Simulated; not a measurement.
# What GeP (F-43m) distorts into, part 2 of 3

Wanted: the energy along a soft mode of GeP (F-43m) and the structure at the end.

DFT PBEsol, scalar-relativistic, plane waves, PAW; PAW set soft_1.

So far, highest frequency on the path or at a solved wavevector (cm⁻¹): step 2 (phonons on a q mesh) 264. Also lowest frequency on the path (cm⁻¹): step 2 -123.

**6. Relaxing from the distorted cell**

Starting from the lowest point found, all atoms and the cell are let go, so that strain and other modes of the same symmetry can join in.

input.yaml reads:

```yaml
crystal:
  lattice:
    - [0.0, 2.8042819931, 2.8042819931]
    - [-5.6085639862, 0.0, 0.0]
    - [0.0, -5.6085639862, 5.6085639862]
  atoms:
    - { symbol: Ge, position: [0.0, 1.0, 0.0057778968] }
    - { symbol: Ge, position: [0.0, 0.0, 0.4942221032] }
    - { symbol: Ge, position: [0.5, 0.486273967, 0.25] }
    - { symbol: Ge, position: [0.5, 0.513726033, 0.75] }
    - { symbol: P, position: [0.5, 0.25, -0.0009882972] }
    - { symbol: P, position: [0.5, 0.25, 0.5009882972] }
    - { symbol: P, position: [0.0, 0.710774273, 0.25] }
    - { symbol: P, position: [0.0, 0.789225727, 0.75] }
kpoints:
  mp_grid: { grid: [10, 6, 6] }
hamiltonian:
  xc: pbesol
  pseudopotentials: { kind: paw, paw: { folder: soft_1 }, xc_functional: pbe }
scf:
  occupations: { method: methfessel_paxton, width: 0.2 }
output:
  forces: true
  stress: true
  eigenvalues: true
relax:
  adjacent_minimum: "off"
  f_tol: 0.002
  max_steps: 120
  cell: { stress_tol: 0.03 }
```

The run is started by

```console
$ dft run input.yaml --threads 4 --pin off --max-ram 10240MiB --backend cpu --events-out ev --progress --plain --runs-dir out
```

Numbers of over 12 decimals in the logs are rounded to 6 here.

Log:

```text
[...]
Crystal: 8 atoms, lattice volume = 176.423 Å³
Basis set: ecut = 420 eV, 3449 PW (Γ), exchange–correlation on 54×80×108 points (8 copies of the dense FFT grid, shifted against one another)
Bands: 46, of which v1, the nominal top of the filled ones, is band 38 counted from 1 (37 counted from 0)
Symmetry: 4 space group operations
[...]
k-points: 96 of 360 (time reversal used)
[...]
SCF iter   1: F=—  HF=-19972.458178 eV  |F-HF|=—  |Δ(HF+E_count)|=         —  Δρ=3.05e-2  dr2=1.57e0  ethr=3.10e-3  ⟨swp⟩=7.7  Hψ=18857  notcnv=0
[...]
SCF iter  10: F=-19972.051196 eV  HF=-19972.051196 eV  |F-HF|=4.66e-10  |Δ(HF+E_count)|=   2.17e-8  S|Δr|=    0.00e0  Δρ=2.85e-6  dr2=2.98e-8  ethr=1.32e-10  ⟨swp⟩=10.7  Hψ=23908  notcnv=0
SCF 1 converged in 10 iterations: F = -19972.051196 eV  dr2 = 2.98e-8
[...]
relax step   1: F+E_penalty+E_count = -19972.05119650 eV  Δ(F+E_penalty+E_count) = +0.000e0 eV  max|allowed force component| = 3.676e-1 eV/Å  Δτ_max = 0.0000 Å  P = +0.194 GPa  Ω = 176.423 Å³  (10 SCF iters, dr2 threshold 1.00e-7 eV, accepted)
Crystal: 8 atoms, lattice volume = 176.247 Å³
Basis set: ecut = 420 eV, 3453 PW (Γ), exchange–correlation on 54×80×108 points (8 copies of the dense FFT grid, shifted against one another)
[...]
iter 1 solved again at ethr=1.64e-5 eV; its pass at ethr=3.10e-3 eV (dr2=1.24e-2 eV) is discarded
[...]
SCF iter   7: F=-19972.116168 eV  HF=-19972.116168 eV  |F-HF|=6.91e-9  |Δ(HF+E_count)|=   1.23e-7  S|Δr|=    0.00e0  Δρ=6.08e-6  dr2=8.03e-8  ethr=1.05e-9  ⟨swp⟩=7.6  Hψ=19237  notcnv=0
SCF 2 converged in 7 iterations: F = -19972.116168 eV  dr2 = 8.03e-8
relax step   2: F+E_penalty+E_count = -19972.11616801 eV  Δ(F+E_penalty+E_count) = -6.497e-2 eV  max|allowed force component| = 3.311e-1 eV/Å  Δτ_max = 0.0656 Å  P = -0.031 GPa  Ω = 176.247 Å³  energy of the carried Pulay correction = +2.613e-5 eV  (7 SCF iters, dr2 threshold 8.00e-7 eV, accepted)
Crystal: 8 atoms, lattice volume = 175.312 Å³
Basis set: ecut = 420 eV, 3467 PW (Γ), exchange–correlation on 54×80×108 points (8 copies of the dense FFT grid, shifted against one another)
[...]
SCF iter   7: F=-19972.259960 eV  HF=-19972.259960 eV  |F-HF|=7.19e-8  |Δ(HF+E_count)|=   1.07e-7  S|Δr|=    0.00e0  Δρ=7.65e-6  dr2=1.42e-7  ethr=1.05e-9  ⟨swp⟩=7.7  Hψ=20099  notcnv=0
SCF 3 converged in 7 iterations: F = -19972.259960 eV  dr2 = 1.42e-7
[...]
relax step   3: F+E_penalty+E_count = -19972.25996031 eV  Δ(F+E_penalty+E_count) = -1.438e-1 eV  max|allowed force component| = 3.558e-1 eV/Å  Δτ_max = 0.0671 Å  P = -0.293 GPa  Ω = 175.312 Å³  energy of the carried Pulay correction = +1.649e-4 eV  (7 SCF iters, dr2 threshold 8.00e-7 eV, accepted)
[... from here on, the SCF cycles and remarks between the steps are left out ...]
relax step   4: F+E_penalty+E_count = -19972.62874480 eV  Δ(F+E_penalty+E_count) = -3.688e-1 eV  max|allowed force component| = 2.776e-1 eV/Å  Δτ_max = 0.1324 Å  P = -0.967 GPa  Ω = 172.563 Å³  energy of the carried Pulay correction = +5.776e-4 eV  (7 SCF iters, dr2 threshold 8.00e-7 eV, accepted)
relax step   5: F+E_penalty+E_count = -19972.78235803 eV  Δ(F+E_penalty+E_count) = -1.536e-1 eV  max|allowed force component| = 3.806e-1 eV/Å  Δτ_max = 0.1235 Å  P = +0.396 GPa  Ω = 163.052 Å³  energy of the carried Pulay correction = +2.057e-3 eV  (8 SCF iters, dr2 threshold 8.00e-7 eV, accepted)
relax step   6: F+E_penalty+E_count = -19972.80306089 eV  Δ(F+E_penalty+E_count) = -2.070e-2 eV  max|allowed force component| = 2.995e-1 eV/Å  Δτ_max = 0.0708 Å  P = +0.015 GPa  Ω = 165.270 Å³  energy of the carried Pulay correction = +1.705e-3 eV  (7 SCF iters, dr2 threshold 8.00e-7 eV, accepted)
relax step   7: F+E_penalty+E_count = -19972.80956201 eV  Δ(F+E_penalty+E_count) = -6.501e-3 eV  max|allowed force component| = 8.801e-2 eV/Å  Δτ_max = 0.0325 Å  P = -0.163 GPa  Ω = 165.629 Å³  energy of the carried Pulay correction = +1.648e-3 eV  (6 SCF iters, dr2 threshold 8.00e-7 eV, accepted)
relax step   8: F+E_penalty+E_count = -19972.81035217 eV  Δ(F+E_penalty+E_count) = -7.902e-4 eV  max|allowed force component| = 4.612e-2 eV/Å  Δτ_max = 0.0121 Å  P = +0.014 GPa  Ω = 165.079 Å³  energy of the carried Pulay correction = +1.735e-3 eV  (5 SCF iters, dr2 threshold 4.84e-7 eV, accepted)
relax step   9: F+E_penalty+E_count = -19972.81017244 eV  Δ(F+E_penalty+E_count) = +1.797e-4 eV  max|allowed force component| = 3.144e-2 eV/Å  Δτ_max = 0.0090 Å  P = +0.065 GPa  Ω = 165.015 Å³  energy of the carried Pulay correction = +1.745e-3 eV  (6 SCF iters, dr2 threshold 1.33e-7 eV, rejected (line search))
relax step  10: F+E_penalty+E_count = -19972.81067030 eV  Δ(F+E_penalty+E_count) = -3.181e-4 eV  max|allowed force component| = 3.280e-3 eV/Å  Δτ_max = 0.0036 Å  P = -0.004 GPa  Ω = 165.123 Å³  energy of the carried Pulay correction = +1.728e-3 eV  (10 SCF iters, accepted)
relax step  11: F+E_penalty+E_count = -19972.81067808 eV  Δ(F+E_penalty+E_count) = -7.783e-6 eV  max|allowed force component| = 9.234e-4 eV/Å  Δτ_max = 0.0006 Å  P = +0.001 GPa  Ω = 165.104 Å³  energy of the carried Pulay correction = +1.731e-3 eV  (6 SCF iters, dr2 threshold 6.72e-10 eV, accepted)
relax step  12: F+E_penalty+E_count = -19972.81392335 eV  Δ(F+E_penalty+E_count) = -3.245e-3 eV  max|allowed force component| = 9.869e-4 eV/Å  Δτ_max = 0.0000 Å  P = +0.039 GPa  Ω = 165.104 Å³  stress off target by 1.24e-1 GPa  SCF on the basis re-selected at this cell (its energy is not comparable with the rows above)  (7 SCF iters)
relax step  13: F+E_penalty+E_count = -19972.81398406 eV  Δ(F+E_penalty+E_count) = -6.071e-5 eV  max|allowed force component| = 2.449e-3 eV/Å  Δτ_max = 0.0006 Å  P = -0.007 GPa  Ω = 165.182 Å³  energy of the carried Pulay correction = -1.452e-5 eV  (4 SCF iters, dr2 threshold 3.87e-8 eV, accepted)
relax step  14: F+E_penalty+E_count = -19972.81398822 eV  Δ(F+E_penalty+E_count) = -4.163e-6 eV  max|allowed force component| = 9.191e-4 eV/Å  Δτ_max = 0.0003 Å  P = +0.001 GPa  Ω = 165.165 Å³  energy of the carried Pulay correction = -1.168e-5 eV  (6 SCF iters, dr2 threshold 3.75e-10 eV, accepted)
[...]
SCF iter   1: F=—  HF=-19972.813988 eV  |F-HF|=—  |Δ(HF+E_count)|=         —  Δρ=1.14e-5  dr2=2.02e-8  ethr=9.62e-7  ⟨swp⟩=3.6  Hψ=30230  notcnv=0
eigensolver tolerance schedule: the retry pair's looser diagonalisation over-reported the residual by 36204.27 of it (diagonalisation noise at an unbounded share of the residual, at the tolerance the schedule requests for it); recorded, not acted on — ethr = c·dr2/N_el stays at c = 1.0e-1
SCF iter   2: F=—  HF=-19972.813999 eV  |F-HF|=—  |Δ(HF+E_count)|=   1.12e-5  S|Δr|=    0.00e0  Δρ=5.84e-6  dr2=5.66e-9  ethr=2.66e-11  ⟨swp⟩=4.4  Hψ=13241  notcnv=0
[...]
SCF iter   5: F=-19972.813999 eV  HF=-19972.813999 eV  |F-HF|=7.28e-12  |Δ(HF+E_count)|=   7.04e-9  S|Δr|=    0.00e0  Δρ=6.15e-8  dr2=1.67e-11  ethr=1.00e-12  ⟨swp⟩=9.8  Hψ=25670  notcnv=0
SCF 15 converged in 5 iterations: F = -19972.813999 eV  dr2 = 1.67e-11
relax step  15: F+E_penalty+E_count = -19972.81399900 eV  Δ(F+E_penalty+E_count) = -1.078e-5 eV  max|allowed force component| = 9.213e-4 eV/Å  Δτ_max = 0.0000 Å  P = +0.001 GPa  Ω = 165.165 Å³  stress off target by 2.62e-3 GPa  SCF on the basis re-selected at this cell (its energy is not comparable with the rows above)  (5 SCF iters)
[...]
SCF converged after 5 iterations
[...]
Free energy (F): -19972.813999 eV
[...]
Internal energy: -19972.814592 eV  (E = F + TS)
E sigma→0 (E₀):  -19972.814147 eV
Entropy (-TS):   0.000593 eV (0.074 meV/atom)
Fermi energy:    8.022557 eV
[...]
--- Forces (eV/Å), atoms counted from 1 ---
  atom   1  Ge     0.00007939    -0.00030924     0.00030924
  atom   2  Ge     0.00007939     0.00030924    -0.00030924
  atom   3  Ge    -0.00092128     0.00000000     0.00000000
  atom   4  Ge    -0.00020053     0.00000000    -0.00000000
  atom   5  P      0.00016949     0.00043663    -0.00043663
  atom   6  P      0.00016949    -0.00043663     0.00043663
  atom   7  P      0.00052411     0.00000000    -0.00000000
  atom   8  P      0.00009976     0.00000000    -0.00000000
  max |Σ_I F_I| component: 1.85e-7 eV/Å
--- Stress (GPa, compression-positive) ---
        0.001061      -0.000000       0.000000
       -0.000000       0.001456      -0.001160
        0.000000      -0.001160       0.001456
  P = ⅓ Tr σ = 0.0013 GPa (0.013 kbar)
--- Band table (eV; the first three rows and the last of 96) ---
  k-point 0: bands = [... 34 lower, 6.3645, 6.9439, 7.5208, 8.4560, 8.7065, 9.1096, 9.4782, 10.0076, ... 4 higher]
  k-point 1: bands = [... 34 lower, 6.5258, 6.9390, 7.4833, 8.5156, 8.7490, 9.4295, 9.4664, 10.0709, ... 4 higher]
  k-point 2: bands = [... 34 lower, 6.7236, 6.9162, 7.5507, 8.1521, 8.8354, 9.2490, 9.8601, 9.9385, ... 4 higher]
  k-point 95: bands = [... 34 lower, 4.7186, 4.7611, 7.1395, 7.3078, 8.1748, 8.7824, 9.4908, 9.5388, ... 4 higher]
--- Relaxed structure (13 steps of the walk, 12 accepted, 2 SCFs on fresh bases) ---
  F+E_penalty+E_count = -19972.81399900 eV   max|allowed force component| = 9.213e-4 eV/Å   (the final SCF, on the basis selected at the relaxed cell)
  cell:  # Å, volume = 165.1646 Å³
    - [0, 2.586615, 2.586615]
    - [-6.255526, 0, 0]
    - [0, -5.103773, 5.103773]
  atoms:
    - { symbol: Ge, position: [0.0, 1.008639, 0.037766] }
    - { symbol: Ge, position: [0.0, 0.0086388, 0.462234] }
    - { symbol: Ge, position: [0.500000, 0.438069, 0.25] }
    - { symbol: Ge, position: [0.500000, 0.563555, 0.75] }
    - { symbol: P, position: [0.5, 0.250773, -0.031281] }
    - { symbol: P, position: [0.500000, 0.250773, 0.531281] }
    - { symbol: P, position: [0.0, 0.668402, 0.25] }
    - { symbol: P, position: [0.0, 0.811150, 0.75] }
```

Wall time 5.2 min (4 threads of Arm Neoverse V2, shared host); peak memory 0.85 GiB.

Step by step:

| step | energy less that of the first step (eV) | largest force component (eV/Å) | pressure (GPa) | volume (Å³) |
| --- | --- | --- | --- | --- |
| 1 | 0.0000 | 0.3676 | 0.19 | 176.42 |
| 2 | -0.0650 | 0.3311 | -0.03 | 176.25 |
| 3 | -0.2088 | 0.3558 | -0.29 | 175.31 |
| 4 | -0.5775 | 0.2776 | -0.97 | 172.56 |
| 5 | -0.7312 | 0.3806 | 0.40 | 163.05 |
| 6 | -0.7519 | 0.2995 | 0.01 | 165.27 |
| 7 | -0.7584 | 0.0880 | -0.16 | 165.63 |
| 8 | -0.7592 | 0.0461 | 0.01 | 165.08 |
| 9 | -0.7590 | 0.0314 | 0.07 | 165.02 |
| 10 | -0.7595 | 0.0033 | 0.00 | 165.12 |
| 11 | -0.7595 | 0.0009 | 0.00 | 165.10 |
| 12* | -0.7627 | 0.0010 | 0.04 | 165.10 |
| 13 | -0.7628 | 0.0024 | -0.01 | 165.18 |
| 14 | -0.7628 | 0.0009 | 0.00 | 165.16 |
| 15* | -0.7628 | 0.0009 | 0.00 | 165.16 |

Relaxation steps marked * repeat the geometry before them on a plane-wave basis chosen anew for their cell, so energy and pressure can jump there. Relaxation step 9 was tried and not accepted.

The run keeps the 4 symmetry operations that it works with, so distortions that break them were not tested.

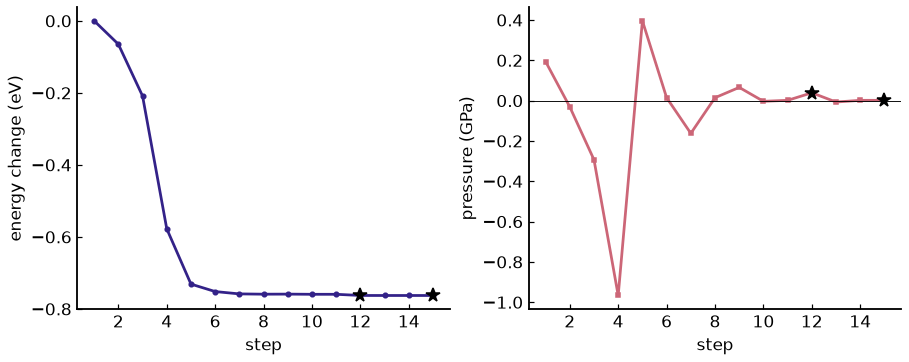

Energy and pressure along the relaxation. Stars mark steps on a basis chosen anew.

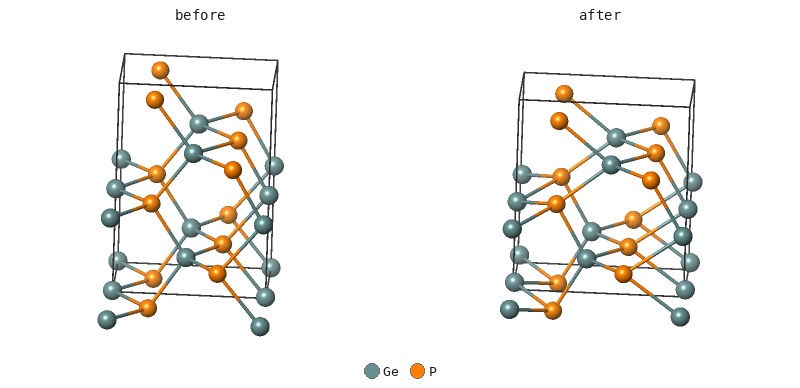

Before and after, at one scale.

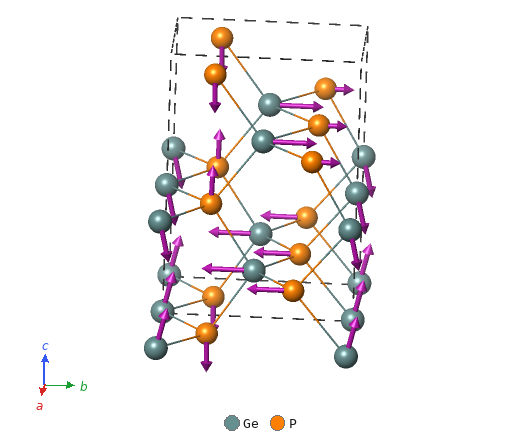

Displacements in the relaxation, exaggerated, measured against the changing cell; the longest in the cell stands for 0.31 Å. 2×1×1 cells are drawn. Some periodic images of atoms are drawn too.

| cell as run | before | after | change |
| --- | --- | --- | --- |
| a (Å) | 3.966 | 3.658 | -7.8 % |
| b (Å) | 5.609 | 6.256 | +11.5 % |
| c (Å) | 7.932 | 7.218 | -9.0 % |
| volume (Å³/atom) | 22.05 | 20.65 | -6.4 % |

The atoms that moved most (Å, as changes of fractional coordinates times the final cell):

| atom | dx | dy | dz | length |
| --- | --- | --- | --- | --- |
| Ge4 | -0.312 | 0.000 | 0.000 | 0.312 |
| Ge3 | 0.302 | 0.000 | 0.000 | 0.302 |
| P7 | 0.265 | 0.000 | 0.000 | 0.265 |
| Ge2 | -0.054 | 0.163 | -0.163 | 0.237 |
| Ge1 | -0.054 | -0.163 | 0.163 | 0.237 |
| P6 | -0.005 | -0.155 | 0.155 | 0.219 |
| P5 | -0.005 | 0.155 | -0.155 | 0.219 |
| P8 | -0.137 | 0.000 | 0.000 | 0.137 |

Numbers from this step:

```
pressure        : 0.001325 GPa
volume per atom : 20.65 Å³
```

The distorted start has space group Pmm2; the relaxation ends in Pmm2.

**7. The new phase in its own primitive cell**

The relaxed structure is symmetrised, reduced to its primitive cell and relaxed tightly, as its phonons need.

input.yaml, the sections that differ from step 6:

```yaml
crystal:
  lattice:
    - [3.6580255462, 0.0, 0.0]
    - [0.0, 7.2178252732, 0.0]
    - [0.0, 0.0, 6.2555259278]
  atoms:
    - { symbol: Ge, position: [0.0, 0.7877663394, 0.9913611962] }
    - { symbol: Ge, position: [0.0, 0.2122336606, 0.9913611962] }
    - { symbol: Ge, position: [0.5, 0.0, 0.5619305364] }
    - { symbol: Ge, position: [0.5, 0.5, 0.4364445118] }
    - { symbol: P, position: [0.5, 0.7187191219, 0.7492272195] }
    - { symbol: P, position: [0.5, 0.2812808781, 0.7492272195] }
    - { symbol: P, position: [0.0, 0.0, 0.3315976967] }
    - { symbol: P, position: [0.0, 0.5, 0.1888504238] }
relax:
  adjacent_minimum: "off"
  f_tol: 0.001
  max_steps: 60
  cell: { stress_tol: 0.01 }
# kpoints, hamiltonian, scf, output: as in step 6
```

Log:

```text
[...]
Crystal: 8 atoms, lattice volume = 165.165 Å³
Basis set: ecut = 420 eV, 3189 PW (Γ), exchange–correlation on 50×100×90 points (8 copies of the dense FFT grid, shifted against one another)
Bands: 46, of which v1, the nominal top of the filled ones, is band 38 counted from 1 (37 counted from 0)
Symmetry: 4 space group operations
[...]
k-points: 96 of 360 (time reversal used)
[...]
- [0.0, 0.0, 6.2555259278]
  atoms:
    - { symbol: Ge, position: [0.0, 0.787766, 0.991361] }
    - { symbol: Ge, position: [0.0, 0.212234, 0.991361] }
    - { symbol: Ge, position: [0.500000, 0.0, 0.561931] }
    - { symbol: Ge, position: [0.500000, 0.500000, 0.436445] }
    - { symbol: P, position: [0.500000, 0.718719, 0.749227] }
    - { symbol: P, position: [0.500000, 0.281281, 0.749227] }
    - { symbol: P, position: [0.0, 0.0, 0.331598] }
    - { symbol: P, position: [0.0, 0.500000, 0.188850] }
[key lines of the parts left out:]
SCF converged after 8 iterations
Free energy (F): -19972.813999 eV
Fermi energy:    8.022557 eV
P = ⅓ Tr σ = 0.0013 GPa (0.013 kbar)
```

It took 48 s on 4 threads; peak memory 0.81 GiB; 3.2 min of CPU time.

Little changed from the start: no atom moved by 0.005 Å and no cell edge by 0.1 %.

The largest force component left is 0.92 meV/Å and the pressure is 0.001 GPa, within the tolerances set. The cell now holds 20.65 Å³/atom.

[end of part 2 of 3]

[Logs are printed without paths, hosts, clocks, repeated set-up lines and the standing remarks that a program may print on its own settings, such as how far it seeks lower states.]

[Hosts, paths, dates, database ids (printed as entryN), source tags and the programs' standing remarks are cut or masked in the printed files.]
